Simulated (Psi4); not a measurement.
**C3H6S (SMILES CC1CS1) at TPSS/6-31G(d) (spherical functions)**

Aim: the energy change on altering one bond length of C3H6S at TPSS/6-31G* (spherical functions), from 2 runs. 

Program for the calculation: Psi4 1.11.

3 further runs of the same task are left out: 3 set aside as unsound or not needed.

**Measured values to compare with.**

NIST CCCBDB quotes, for the gas: dipole moment 1.95 D.

The runs below are set against these values where they give the same quantity.

### Step 1. The structure to begin with

C3H6S has 10 atoms, charge 0, and is taken as a singlet. SMILES: `CC1CS1`. Geometry: relaxed at PBE0-D4/def2-TZVP.

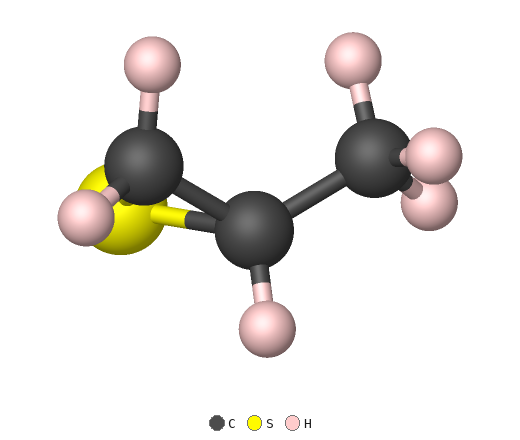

Viewed from a chosen angle; carbon dark grey, sulfur yellow, hydrogen pink.

### Step 2. Energy and forces at TPSS/6-31G(d) (spherical functions)

input.dat reads:

```
memory 2.2 GB

molecule m {
  0 1
  C
  C 1 1.499546
  C 2 1.47785 1 120.31696
  S 3 1.804201 2 66.15199 1 110.0621
  H 1 1.091535 2 111.18224 3 -155.52241
  H 1 1.091598 5 108.14644 2 -121.58094
  H 1 1.094948 5 108.00361 6 -117.39216
  H 2 1.086585 3 115.47438 4 -104.44193
  H 3 1.085265 2 117.39978 8 148.38839
  H 3 1.084353 9 114.94147 2 146.99818
  symmetry c1
  no_reorient
  no_com
}

set globals {
  basis                6-31G*
  puream               true
  e_convergence        1e-09
  d_convergence        1e-08
  scf_type             pk
  dft_radial_points    99
  dft_spherical_points 590
}

result, w = gradient('tpss', return_wfn=True)
oeprop(w, 'MAYER_INDICES', 'WIBERG_LOWDIN_INDICES', 'LOWDIN_CHARGES', title='TPSS')
```

On the command line:

```
$ psi4 -n 1 input.dat output.dat
```

output.dat, shortened:

```text
[...]
  Running in c1 symmetry.
[...]
  Nuclear repulsion =  161.000944724794380
[...]
  Multiplicity = 1
[...]
  Nalpha       = 20
  Nbeta        = 20
[...]
    Number of basis functions: 72
[...]
   @RKS iter   1:  -515.77550227026359    4.68839e-02   1.11178e-02 DIIS/ADIIS
[...]
   @RKS iter  12:  -516.12931298022943   -2.84217e-12   4.27743e-09 DIIS
[...]
    Orbital Energies [Eh]
    ---------------------
    Doubly Occupied:
       1A    -88.334934     2A    -10.037544     3A    -10.029648
       4A     -9.996464     5A     -7.717327     6A     -5.699650
       7A     -5.695721     8A     -5.686659     9A     -0.811534
      10A     -0.672282    11A     -0.567456    12A     -0.534080
      13A     -0.447551    14A     -0.404369    15A     -0.382499
      16A     -0.357215    17A     -0.333762    18A     -0.280364
      19A     -0.268396    20A     -0.190353
[...]
  @RKS Final Energy:  -516.12931298022943
   => Energetics <=
    Nuclear Repulsion Energy =            161.0009447247943797
    One-Electron Energy =               -1027.0894514643450748
    Two-Electron Energy =                 394.2774207881193433
    DFT Exchange-Correlation Energy =     -44.3182270287980558
    Empirical Dispersion Energy =           0.0000000000000000
    VV10 Nonlocal Energy =                  0.0000000000000000
    Total Energy =                       -516.1293129802294288
[...]
 Multipole Moments:
 ------------------------------------------------------------------------------------
     Multipole            Electronic (a.u.)      Nuclear  (a.u.)        Total (a.u.)
 ------------------------------------------------------------------------------------
 L = 1.  Multiply by 2.5417464519 to convert [e a0] to [Debye]
 Dipole X            :          3.8775897           -4.6819861           -0.8043964
 Dipole Y            :          0.2040166           -0.3068471           -0.1028304
 Dipole Z            :          3.9578938           -4.2951871           -0.3372933
 Magnitude           :                                                    0.8782906
[...]
  -Total Gradient:
     Atom            X                  Y                   Z
    ------   -----------------  -----------------  -----------------
       1        0.000110441966    -0.000261430757     0.006214548547
       2        0.007243581598    -0.006504085259     0.000338941136
       3        0.006258481924     0.008079760795    -0.002025592694
       4       -0.019194497987    -0.003002832277    -0.006514608678
       5       -0.001558161251    -0.003413363639     0.001677817632
       6       -0.001968328718     0.002874090930     0.001728709864
       7        0.003880131533     0.000315166614     0.001527810047
       8        0.002371167649    -0.003013197567    -0.001146270812
       9        0.000302202994     0.003951592098     0.001443179072
      10        0.002554319904     0.000972195382    -0.003244318307
[...]
```

Wall time 35 s (1 thread of Intel Xeon 6975P-C (Granite Rapids), shared host); peak memory 1.6 GiB.

### Step 3. The distorted shape, same level

input.inp reads:

```
memory 2200 mb

molecule mol {
  C     -0.948959     0.708688     0.084087
  C     -0.092389    -0.307192    -0.610833
  C      0.730741    -1.251042     0.173797
  S     -0.662619    -2.026022    -0.670653
  H     -1.782809     1.020008    -0.547753
  H     -1.358129     0.297498     1.008797
  H     -0.181470     1.864830     0.400890
  H      0.340981     0.020148    -1.551953
  H      0.648641    -1.205822     1.255007
  H      1.712121    -1.522142    -0.199323
  symmetry c1
  no_reorient
  no_com
}

set basis 6-31G*
set reference rks
set puream true
set e_convergence 1e-09
set d_convergence 1e-08
set scf_type pk
set dft_radial_points 99
set dft_spherical_points 590

e, wfn = gradient("tpss", return_wfn=True)
oeprop(wfn, "DIPOLE", "MAYER_INDICES", "LOWDIN_CHARGES")
```

On the command line:

```
$ psi4 -n 1 input.inp input.out
```

input.out, shortened:

```text
[...]
  Running in c1 symmetry.
[...]
  Nuclear repulsion =  159.838452494314055
[...]
  Multiplicity = 1
[...]
  Nalpha       = 20
  Nbeta        = 20
[...]
    Number of basis functions: 72
[...]
   @RKS iter   1:  -515.73320972114914   -5.53950e-03   1.10936e-02 DIIS/ADIIS
[...]
   @RKS iter  12:  -516.09530180615786   -5.11591e-12   5.23810e-09 DIIS
[...]
  @RKS Final Energy:  -516.09530180615786
   => Energetics <=
    Nuclear Repulsion Energy =            159.8384524943140548
    One-Electron Energy =               -1024.6830822069086935
    Two-Electron Energy =                 392.9734711509758540
    DFT Exchange-Correlation Energy =     -44.2241432445391567
    Empirical Dispersion Energy =           0.0000000000000000
    VV10 Nonlocal Energy =                  0.0000000000000000
    Total Energy =                       -516.0953018061578632
[...]
  -Total Gradient:
     Atom            X                  Y                   Z
    ------   -----------------  -----------------  -----------------
       1       -0.035584504247    -0.056993646156    -0.016263714106
       2       -0.006890598007    -0.014731825181     0.003909398125
       3       -0.008226924545     0.000286418919    -0.005970468499
       4        0.013199047654     0.015628125860     0.004294799277
       5       -0.000497133826    -0.006856881874     0.001221148145
       6       -0.001834274994    -0.003516155339    -0.005288743777
       7        0.045495027285     0.066991875496     0.018229409833
       8       -0.001137289291    -0.001632476674     0.003034162596
       9       -0.000552780872     0.000070519336    -0.004024683508
      10       -0.003968488153     0.000754079504     0.000860192147
[...]
 Multipole Moments:
 ------------------------------------------------------------------------------------
     Multipole            Electronic (a.u.)      Nuclear  (a.u.)        Total (a.u.)
 ------------------------------------------------------------------------------------
 L = 1.  Multiply by 2.5417464519 to convert [e a0] to [Debye]
 Dipole X            :         25.1320224          -24.7293548            0.4026676
 Dipole Y            :         70.5359899          -69.9937701            0.5422198
 Dipole Z            :         23.7779410          -23.5884629            0.1894781
 Magnitude           :                                                    0.7014595
[...]
```

Wall time 35 s (1 thread of Intel Xeon 6975P-C (Granite Rapids), shared host); peak memory 1.6 GiB.

### Step 4. What came out

At TPSS/6-31G* (spherical functions):

```
                                                         quantity          value
                                        first shape: total energy  -516.12931 Eh
                                       first shape: dipole moment         2.23 D
                                         first shape: HOMO energy       -5.18 eV
                                         first shape: LUMO energy       -0.20 eV
                                       first shape: HOMO–LUMO gap        4.98 eV
                            first shape: largest force on an atom     1.054 eV/Å
                                    distorted shape: total energy  -516.09530 Eh
                                   distorted shape: dipole moment         1.78 D
                                     distorted shape: HOMO energy       -5.30 eV
                                     distorted shape: LUMO energy       -0.46 eV
                                   distorted shape: HOMO–LUMO gap        4.84 eV
                        distorted shape: largest force on an atom     4.268 eV/Å
energy change with the C1–H7 bond stretched from 1.095 to 1.423 Å       0.925 eV
```

What this shows: With the C1–H7 bond stretched from 1.095 to 1.423 Å the energy rises by 0.93 eV (21.3 kcal/mol). The first shape isn't relaxed at this level, so the change isn't measured from a minimum. The largest force (first shape) is 1.05 eV/Å: the shape isn't a stationary point for this species at this level. Experiment gives 1.95 D for the dipole moment (NIST CCCBDB), so the computed value is 0.28 D (14 %) too high.
